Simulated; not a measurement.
# GaAs (F-43m): a band-gap study from PBE to G0W0 at the band limit

The study climbs from cheap functionals to G0W0 on GaAs (F-43m) and then asks what each convergence step is worth.

Program: an electronic-structure code. Level of theory: density functionals, hybrids, G0W0, plane waves, PAW. Results are calculated unless marked as measured.

**What was measured.**

- Gap 1.51 eV: band-edge emission energy from PL (direct gap at Gamma); photoluminescence, 633 nm excitation; 77 K; bulk crystal (MBE GaAs matrix around a thin InAs wetting layer on semi-insulating GaAs (100)) (“Photoluminescence of InAs/GaAs quantum dots under direct two-photon excitation”, 2020, pmc:7331710).

- Gap 1.412 ± 0.01 eV: direct gap E0 at Gamma from ellipsometry; variable-angle spectroscopic ellipsometry, parametric critical-point fit; 300 K; bulk crystal (semi-insulating GaAs(001) reference substrate with native oxide) (“Evidence of valence band perturbations in GaAsN/GaAs(001): A combined variable-angle spectroscopic ellipsometry and modulated photoreflectance investigation”, 2008, arxiv:0805.2212).

- Gap 1.418 ± 0.005 eV: direct gap E0 at Gamma from PR; modulated photoreflectance, low-field lineshape fit; 300 K; bulk crystal (semi-insulating GaAs(001) reference substrate) (“Evidence of valence band perturbations in GaAsN/GaAs(001): A combined variable-angle spectroscopic ellipsometry and modulated photoreflectance investigation”, 2008, arxiv:0805.2212).

- Gap 1.42 eV: fundamental direct gap E0 at Gamma, seen as sharp points in Psi and Delta; spectroscopic ellipsometry; 300 K; bulk crystal (semi-insulating GaAs (100) substrate) (“Ellipsometric study of the Electronic Structure of GaMnAs and LT-GaAs”, 2004, arxiv:cond-mat/0404304).

Most raw output is cut from this account.

In doubt: masses and optical values from hybrid runs of this build are listed as unsure (step 10), which bears on the screening that GW takes from such a start.

### Step 1. The starting structure

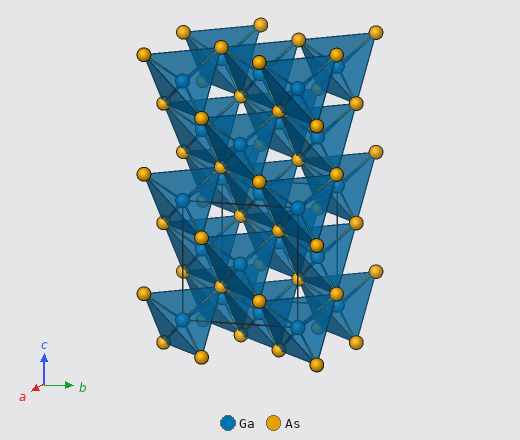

Start, viewed slightly off an axis; gallium blue, arsenic orange. 1×1×2 cells are drawn. This picture shows the conventional cell, with its axes. Some periodic images of atoms are drawn too.

The cell and positions come from the Crystallography Open Database and are kept as given unless a step says otherwise.

### Step 2. PBE bands

The cheap functional maps the bands first; the places of the edges decide which points the dearer methods must see.

This step: DFT, PBE, plane waves, PAW; PAW set soft_1.

input.yaml reads:

```yaml
crystal:
  lattice:
    - [0.0, 2.82685, 2.82685]
    - [2.82685, 0.0, 2.82685]
    - [2.82685, 2.82685, 0.0]
  atoms:
    - { symbol: Ga, position: [0.0, 0.0, 0.0] }
    - { symbol: As, position: [0.25, 0.25, 0.25] }
kpoints:
  mp_grid: { grid: [8, 8, 8] }
  band_path:
    path:
      - [[0.0, 0.0, 0.0], [-0.5, -0.5, 0.0], [-0.375, -0.375, 0.25]]
      - [[-0.375, 0.0, 0.375], [0.0, 0.0, 0.0], [0.0, 0.0, 0.5], [-0.5, -0.25, 0.25], [-0.5, -0.5, 0.0]]
    npoints: 10
hamiltonian:
  xc: pbe
  pseudopotentials: { kind: paw, paw: { folder: soft_1 } }
scf:
  occupations: { method: fermi_dirac, width: 0.02 }
  n_extra_bands: 4
output:
  eigenvalues: true
  write_density: true
  write_potential: true
  elf: true
  volumetric_format: npy
```

Launch:

```bash
$ dft run input.yaml --threads 3 --pin off --max-ram 92160MiB --backend cuda --events-out ev --progress --plain --runs-dir out --devices 1 --max-vram 13GiB
```

Run time: 11 s. Hardware: 1 × NVIDIA H100 80GB HBM3 (shared by 6 runs) with 3 threads of AMD EPYC 7R13 (Zen 3), shared host; peak memory 0.92 GiB; 3.4 s of CPU time.

This step gave:

* filled bands: 14
* gap: 0.5181 eV
* valence top at: Γ
* conduction bottom at: Γ
* least direct gap: 0.5181 eV

The gap is direct, at Γ.

The electronic bands at the labelled points (eV, zero at the top of the highest nominally filled band):

| point | band 11 | band 12 | band 13 | band 14 | band 15 | band 16 | band 17 | band 18 |
| --- | --- | --- | --- | --- | --- | --- | --- | --- |
| Γ | -12.73 | 0.00 | 0.00 | 0.00 | 0.52 | 3.74 | 3.74 | 3.74 |
| X | -10.23 | -6.81 | -2.67 | -2.67 | 1.47 | 1.66 | 10.18 | 10.18 |
| U | -10.26 | -6.62 | -3.85 | -2.26 | 1.97 | 4.64 | 7.96 | 8.07 |
| jump to K | -10.26 | -6.62 | -3.85 | -2.26 | 1.97 | 4.64 | 7.96 | 8.07 |
| Γ | -12.73 | 0.00 | 0.00 | 0.00 | 0.52 | 3.74 | 3.74 | 3.74 |
| L | -10.96 | -6.63 | -1.14 | -1.14 | 1.00 | 4.65 | 4.65 | 7.76 |
| W | -10.17 | -6.62 | -3.53 | -3.34 | 4.62 | 4.72 | 5.42 | 6.05 |
| X | -10.23 | -6.81 | -2.67 | -2.67 | 1.47 | 1.66 | 10.18 | 10.18 |

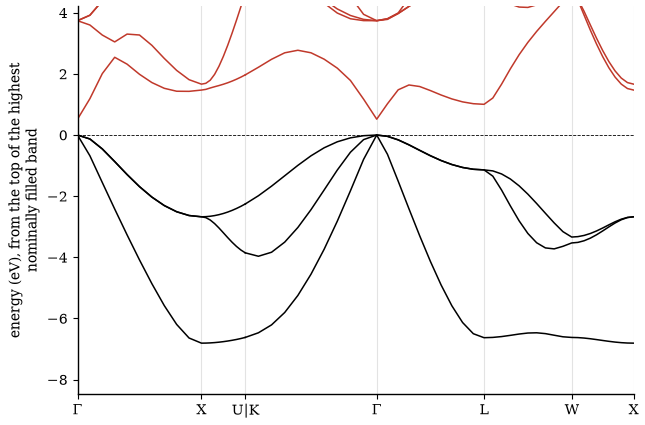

Electronic bands along the path; lines of filled and empty bands in two colours.

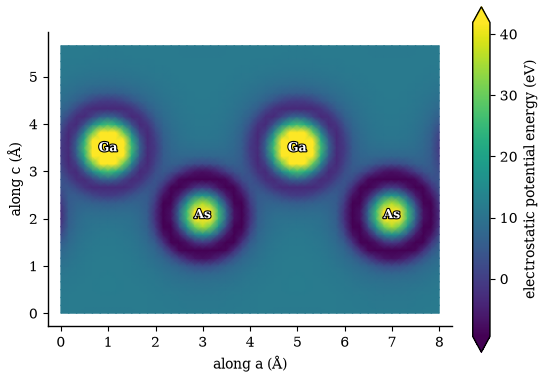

Electrostatic potential energy in the ac plane of a cell with a along [110], b along [-110] and c along [001] of the cube at fractional y = 0.000, with atoms of Ga and As within 0.2 Å of it. With pseudopotentials it is smooth inside the atoms' cores, unlike the true potential. The map starts off the cell's origin, so that atoms lie inside it.

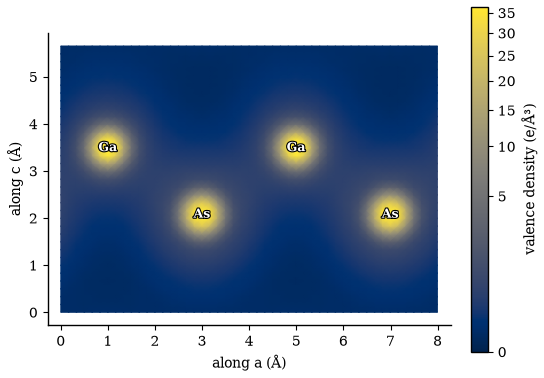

Valence density in the ac plane of a cell with a along [110], b along [-110] and c along [001] of the cube at fractional y = 0.000, with atoms of Ga and As within 0.2 Å of it. It is the smooth field of the valence electrons, not physical close to the nuclei. The map starts off the cell's origin, so that atoms lie inside it. The colour scale is stretched toward low values.

### Step 3. PBE+SOC

Spin-orbit coupling can split or shift the edges; a non-collinear run measures by how much.

This step: DFT, PBE with spin-orbit coupling, plane waves, PAW; PAW set soft_1.

input.yaml reads:

```yaml
crystal:
  lattice:
    - [0.0, 2.82685, 2.82685]
    - [2.82685, 0.0, 2.82685]
    - [2.82685, 2.82685, 0.0]
  atoms:
    - { symbol: Ga, position: [0.0, 0.0, 0.0] }
    - { symbol: As, position: [0.25, 0.25, 0.25] }
kpoints:
  mp_grid: { grid: [8, 8, 8] }
  band_path:
    path:
      - [0.0, 0.0, 0.0]
      - [-0.5, -0.5, 0.0]
      - [-0.375, -0.375, 0.25]
      - [-0.375, 0.0, 0.375]
      - [0.0, 0.0, 0.5]
      - [-0.5, -0.25, 0.25]
    npoints: 1
hamiltonian:
  xc: pbe
  pseudopotentials: { kind: paw_fr, paw: { folder: soft_1 } }
scf:
  occupations: { method: fermi_dirac, width: 0.02 }
  n_extra_bands: 8
magnetization:
  noncollinear: true
  spin_orbit: true
output:
  eigenvalues: true
```

It took 9.3 s on 1 × NVIDIA H100 80GB HBM3 (shared by 6 runs) with 3 threads; peak memory 1 GiB.

Numbers from this step:

```
gap                  : 0.4101 eV
valence top at       : Γ
conduction bottom at : Γ
least direct gap     : 0.4101 eV
```

The gap stands −0.11 eV against PBE.

### Step 4. HSE06

The screened hybrid is the usual rung above semilocal functionals: a quarter of exact exchange, cut off beyond a few ångström.

This step: DFT, HSE06, plane waves, PAW; PAW set soft_1.

input.yaml, the sections that differ from step 3:

```yaml
kpoints:
  mp_grid: { grid: [4, 4, 4] }
  band_path:
    path:
      - [0.0, 0.0, 0.0]
      - [-0.5, -0.5, 0.0]
      - [-0.375, -0.375, 0.25]
      - [-0.375, 0.0, 0.375]
      - [0.0, 0.0, 0.5]
      - [-0.5, -0.25, 0.25]
    npoints: 1
hamiltonian:
  xc: hse06
  pseudopotentials: { kind: paw, paw: { folder: soft_1 } }
scf:
  occupations: { method: fixed }
  n_extra_bands: 4
# crystal, output: as in step 3
# magnetization: removed
```

Elapsed: 21 s, on 1 × NVIDIA H100 80GB HBM3 (shared by 6 runs) with 3 threads; peak memory 1 GiB.

Numbers from this step:

```yaml
gap: 1.474 eV
valence_top_at: Γ
conduction_bottom_at: Γ
least_direct_gap: 1.474 eV
```

The gap stands +0.96 eV against PBE.

### Step 5. HSE06+SOC

This step: DFT, HSE06 with spin-orbit coupling, plane waves, PAW; PAW set soft_1.

input.yaml, the sections that differ from step 4:

```yaml
hamiltonian:
  xc: hse06
  pseudopotentials: { kind: paw_fr, paw: { folder: soft_1 } }
scf:
  occupations: { method: fermi_dirac, width: 0.02 }
  n_extra_bands: 8
magnetization:
  noncollinear: true
  spin_orbit: true
output:
  eigenvalues: true
  write_density: true
  write_potential: true
  elf: true
  volumetric_format: npy
# crystal, kpoints: as in step 4
```

Run time: 28 s. Hardware: 1 × NVIDIA H100 80GB HBM3 (shared by 6 runs) with 3 threads; peak memory 1.4 GiB; 46 s of CPU time.

Numbers from this step:

* gap: 1.356 eV
* valence top at: Γ
* conduction bottom at: Γ
* least direct gap: 1.356 eV

The gap stands −0.12 eV against HSE06.

### Step 6. G0W0, 8×8×8 mesh, 188 empty bands, screening to 150 eV, hard PAW files

G0W0 replaces the xc potential by the self-energy, built once from these orbitals. Only a window of levels is corrected, while the sums run over the empty bands that the input names. This step takes hard PAW files.

This step: G0W0 on PBE, plane waves, PAW.

input.yaml reads:

```yaml
crystal:
  lattice:
    - [0.0, 2.82685, 2.82685]
    - [2.82685, 0.0, 2.82685]
    - [2.82685, 2.82685, 0.0]
  atoms:
    - { symbol: Ga, position: [0.0, 0.0, 0.0] }
    - { symbol: As, position: [0.25, 0.25, 0.25] }
kpoints:
  mp_grid: { grid: [8, 8, 8] }
hamiltonian:
  xc: pbe
  pseudopotentials: { kind: paw, source: dft }
scf:
  occupations: { method: fixed }
gw:
  n_empty_bands: 188
  ecut_chi: 150
  qp_bands: [v2, c2]
  qp_kpoints: band_edges
  screening: { model: contour_deformation }
```

The job ended after 76 s (1 × NVIDIA H100 80GB HBM3 (shared by 6 runs) with 3 threads; peak memory 1.7 GiB).

This step gave:

* bands summed: 206
* RPA ε∞ on this mesh (eigenvalues): 27.89, 27.89, 27.89
* plane waves in the screening matrix: 169
* G0W0 gap on the mesh: 1.232 eV
* k of the valence top: 0, 0, 0
* k of the conduction bottom: 0, 0, 0
* starting gap on the mesh: 0.5203 eV
* least direct G0W0 gap on the computed points: 1.232 eV

The gap on the mesh goes from 0.52 eV to 1.23 eV, a correction of +0.71 eV. The program marks an edge row as in doubt. Between the two edge states, bare exchange in place of the xc potential would open the gap by 5.24 eV, and correlation takes back 4.53 eV.

### Step 7. G0W0, 8×8×8 mesh, 405 empty bands, screening to 250 eV, hard PAW files

Bands and screening cutoff are moved together, since each hides the error of the other.

Edit input.yaml of step 6 so:

```diff
@@ -16,4 +16,4 @@
 gw:
-  n_empty_bands: 188
-  ecut_chi: 150
+  n_empty_bands: 405
+  ecut_chi: 250
   qp_bands: [v2, c2]
```

Elapsed: 3 min, on 1 × NVIDIA H100 80GB HBM3 (shared by 6 runs) with 3 threads; peak memory 2.9 GiB.

Numbers from this step:

- bands summed: 423
- RPA ε∞ on this mesh (eigenvalues): 27.90, 27.90, 27.90
- plane waves in the screening matrix: 411
- G0W0 gap on the mesh: 1.224 eV
- k of the valence top: 0, 0, 0
- k of the conduction bottom: 0, 0, 0
- starting gap on the mesh: 0.5203 eV
- least direct G0W0 gap on the computed points: 1.224 eV

Against the run with 8×8×8 mesh, 188 empty bands, screening to 150 eV, hard PAW files, the gap moves by −0.008 eV.

### Step 8. G0W0, 8×8×8 mesh, 759 empty bands, screening to 380 eV, hard PAW files

Edit input.yaml of step 7 so:

```diff
@@ -16,4 +16,4 @@
 gw:
-  n_empty_bands: 405
-  ecut_chi: 250
+  n_empty_bands: 759
+  ecut_chi: 380
   qp_bands: [v2, c2]
```

It took 8.8 min on 1 × NVIDIA H100 80GB HBM3 (shared by 6 runs) with 3 threads; peak memory 6.1 GiB.

This step gave:

```yaml
bands_summed: 777
rpa_eps_infinity_on_this_mesh_eigenvalues: 27.90, 27.90, 27.90
plane_waves_in_the_screening_matrix: 749
q_points_in_the_mesh: 512
g0w0_gap_on_the_mesh: 1.220 eV
k_of_the_valence_top: 0, 0, 0
k_of_the_conduction_bottom: 0, 0, 0
starting_gap_on_the_mesh: 0.5203 eV
z_at_the_valence_top: 0.7522
z_at_the_conduction_bottom: 0.7651
least_direct_g0w0_gap_on_the_computed_points: 1.220 eV
```

Against the run with 8×8×8 mesh, 405 empty bands, screening to 250 eV, hard PAW files, the gap moves by −0.003 eV.

Limits: finite bands, cutoff and mesh; mesh may overstate the screening; no spin-orbit coupling; coarse k mesh. v1 is the top filled band, c1 the lowest empty one. The levels before and after the correction (eV, zero at the valence-band top of each column):

|  | conduction bottom | valence top |
| --- | --- | --- |
| Kohn-Sham | 0.52 | 0.00 |
| G0W0 | 1.22 | 0.00 |

|  | level | occupation | energy (eV) |
| --- | --- | --- | --- |
| Kohn-Sham | Γ v2-v1 | 2 | 0.000 |
| Kohn-Sham | Γ c1 | 0 | 0.520 |
| Kohn-Sham | Γ c2 | 0 | 3.740 |
| G0W0 | Γ v2-v1 | 2 | 0.000 |
| G0W0 | Γ c1 | 0 | 1.220 |
| G0W0 | Γ c2 | 0 | 4.416 |

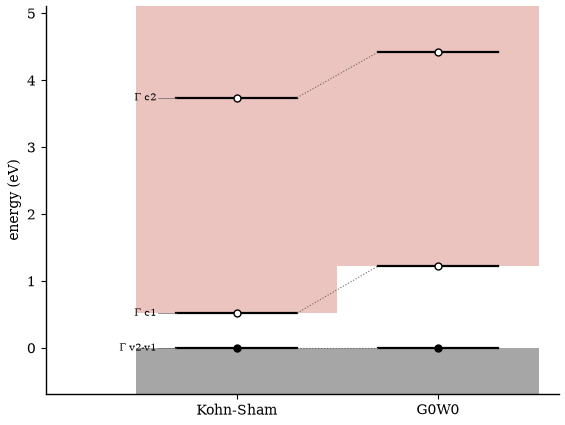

Levels before and after the correction. Shaded: valence and conduction bands. Filled marks are occupied levels, open marks empty ones.

The parts of the quasiparticle energy at the two band edges (eV; QP = start + Σx + Σc − Vxc):

| run | edge | start | Σx | Σc | Vxc | Z | QP |
| --- | --- | --- | --- | --- | --- | --- | --- |
| 206 bands | valence top | 8.85 | -16.75 | 0.93 | -15.32 | 0.75 | 8.35 |
| 206 bands | conduction bottom | 9.37 | -12.21 | -3.59 | -16.02 | 0.77 | 9.58 |
| 423 bands | valence top | 8.85 | -16.75 | 0.77 | -15.32 | 0.75 | 8.19 |
| 423 bands | conduction bottom | 9.37 | -12.21 | -3.76 | -16.02 | 0.77 | 9.41 |
| 777 bands | valence top | 8.85 | -16.75 | 0.71 | -15.32 | 0.75 | 8.12 |
| 777 bands | conduction bottom | 9.37 | -12.21 | -3.83 | -16.02 | 0.77 | 9.34 |

### Step 9. G0W0@PBE, 10×10×10 mesh, 188 empty bands, screening to 150 eV, hard PAW files

A second mesh at equal bands and cutoff isolates the sampling error. Bands and cutoff differ from the step before, so it is read against an earlier run that matches them.

Edit input.yaml of step 8 so:

```diff
@@ -9,3 +9,3 @@
 kpoints:
-  mp_grid: { grid: [8, 8, 8] }
+  mp_grid: { grid: [10, 10, 10] }
 hamiltonian:
@@ -16,4 +16,4 @@
 gw:
-  n_empty_bands: 759
-  ecut_chi: 380
+  n_empty_bands: 188
+  ecut_chi: 150
   qp_bands: [v2, c2]
```

The job ended after 5.5 min (1 × NVIDIA H100 80GB HBM3 (shared by 6 runs) with 3 threads; peak memory 2.3 GiB).

Numbers from this step:

| Item | Value |
| --- | --- |
| bands summed | 206 |
| RPA ε∞ on this mesh (eigenvalues) | 20.15, 20.15, 20.15 |
| plane waves in the screening matrix | 169 |
| G0W0 gap on the mesh | 1.333 eV |
| k of the valence top | 0, 0, 0 |
| k of the conduction bottom | 0, 0, 0 |
| starting gap on the mesh | 0.5208 eV |
| least direct G0W0 gap on the computed points | 1.333 eV |

Against the run with 8×8×8 mesh, 188 empty bands, screening to 150 eV, hard PAW files, the gap moves by +0.10 eV.

### Step 10. G0W0@HSE06, 8×8×8 mesh, 405 empty bands, screening to 250 eV, hard PAW files

One-shot GW remembers its start. Another functional's orbitals and levels show by how much. Bands and cutoff differ from the step before, so it is read against an earlier run that matches them.

This step: G0W0 on HSE06, plane waves, PAW.

input.yaml, the sections that differ from step 9:

```yaml
kpoints:
  mp_grid: { grid: [8, 8, 8] }
hamiltonian:
  xc: hse06
  pseudopotentials: { kind: paw, source: dft }
gw:
  n_empty_bands: 405
  ecut_chi: 250
  qp_bands: [v2, c2]
  qp_kpoints: band_edges
  screening: { model: contour_deformation }
# crystal, scf: as in step 9
```

Wall time 8.7 min (1 × NVIDIA H100 80GB HBM3 (shared by 6 runs) with 3 threads); peak memory 12 GiB; 16 min of CPU time.

Numbers from this step:

- bands summed: 423
- RPA ε∞ on this mesh (eigenvalues): 10.23, 10.23, 10.23
- plane waves in the screening matrix: 411
- G0W0 gap on the mesh: 1.688 eV
- k of the valence top: 0, 0, 0
- k of the conduction bottom: 0, 0, 0
- starting gap on the mesh: 1.418 eV
- least direct G0W0 gap on the computed points: 1.688 eV

Against the run with 8×8×8 mesh, 405 empty bands, screening to 250 eV, hard PAW files on PBE, the gap moves by +0.46 eV, while the start moved by +0.90 eV.

### Step 11. The ladder

Times are wall times on 1 × NVIDIA H100 80GB HBM3 (shared by 6 runs) with 3 threads of AMD EPYC 7R13 (Zen 3), shared host, good to a factor of about two. G0W0 rows are gaps on the mesh, lowered by the amount that the mesh misses the start's edges, a rough step that assumes the same correction there.

| level | gap (eV) | least direct gap (eV) | time |
| --- | --- | --- | --- |
| PBE | 0.52 | 0.52 | 11 s |
| PBE+SOC | 0.41 | 0.41 | 9.3 s |
| HSE06 | 1.47 | 1.47 | 21 s |
| HSE06+SOC | 1.36 | 1.36 | 28 s |
| G0W0@PBE (188 empty bands, hard PAW) | 1.23 | - | 76 s |
| G0W0@PBE (405 empty bands, hard PAW) | 1.22 | - | 3 min |
| G0W0@PBE (759 empty bands, hard PAW) | 1.22 | - | 8.8 min |
| G0W0@PBE (188 empty bands, 10×10×10, hard PAW) | 1.33 | - | 5.5 min |
| G0W0@HSE06 (405 empty bands, hard PAW) | 1.69 | - | 8.7 min |

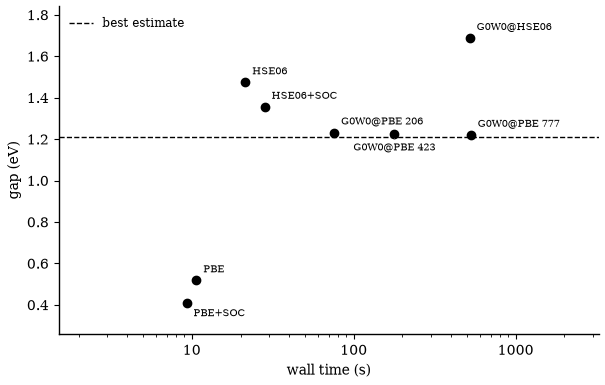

Result against wall time.

### Step 12. Adding up the best estimate

| term | eV | running total (eV) |
| --- | --- | --- |
| G0W0 on the mesh, top rung | 1.220 | 1.220 |
| to the limit, by a line in one over the bands through the two top rungs | −0.004 | 1.216 |
| shift on 10×10×10 less that on 8×8×8 | +0.100 | 1.317 |
| spin-orbit change, from PBE | −0.108 | 1.209 |

Changes that are not added in, each against a run with equal bands and cutoff:

| change | eV |
| --- | --- |
| start HSE06 | +0.46 |

### Step 13. Results

* PBE gap: 0.52 eV, direct
* HSE06: 1.47 eV
* G0W0, top rung on the mesh: 1.22 eV
* best estimate, G0W0@PBE with spin-orbit change: 1.21 eV
* GW settings of the top rung: 8×8×8 mesh, 759 empty bands, screening to 380 eV, hard PAW files
* known limits: one-shot GW, static lattice; mesh may overstate the screening; coarse k mesh

What this shows: The best estimate for G0W0@PBE is 1.21 eV, direct on the mesh, against 0.41 eV at the start (both with spin-orbit coupling). The pair of rungs below gives a limit −0.0001 eV away. Of the changes left open the largest, +0.46 eV, comes from starting at HSE06. Among the functionals HSE06 comes nearest: +0.16 eV from the estimate without its spin-orbit term (1.32 eV). All runs took 28 min, 96 % of it in G0W0. Against experiment, by the best estimate: the direct gap of 1.21 eV lies −0.30 eV from the measured 1.51 eV (exciton, 77 K, 2020); the direct gap of 1.21 eV lies −0.20 eV from the measured 1.412 ± 0.01 eV (direct, 300 K, 2008); the direct gap of 1.21 eV lies −0.21 eV from the measured 1.418 ± 0.005 eV (direct, 300 K, 2008); the direct gap of 1.21 eV lies −0.21 eV from the measured 1.42 eV (direct, 300 K, 2004). An exciton line or allowed optical edge lies below the quasiparticle gap by the binding energy; a forbidden edge can push the onset above it. The calculation has static nuclei and no excitons; a measured gap holds zero-point and thermal motion, which mostly lowers it. The 8×8×8 mesh is coarse for this cell (its supercell is 32 Å along the shortest edge). The RPA ε∞ on it, from the PBE start, is 27.90; such meshes misread the long-range screening, most where the gap is narrow. The RPA ε∞ on this mesh reaches over 25; with a narrow direct gap a coarse mesh can overstate it, and the correction is then too small.

[Paths, hosts, dates, memory and timing lines, banners, echoed tables and standing remarks are left out of the program output.]

[Logs are printed without paths, hosts, clocks, repeated set-up lines and the standing remarks that a program may print on its own settings, such as how far it seeks lower states.]

[Runs of the session that timed out or met a known fault of the program may be left out.]

[Cells called generated may have been cut or substituted from an entry of the Crystallography Open Database or the Materials Project.]

[Hosts, paths, dates, database ids (printed as entryN), source tags and the programs' standing remarks are cut or masked in the printed files.]

[A measured exciton line marks the direct gap, and lies below it by the binding energy; an indirect gap isn't to be set against it.]
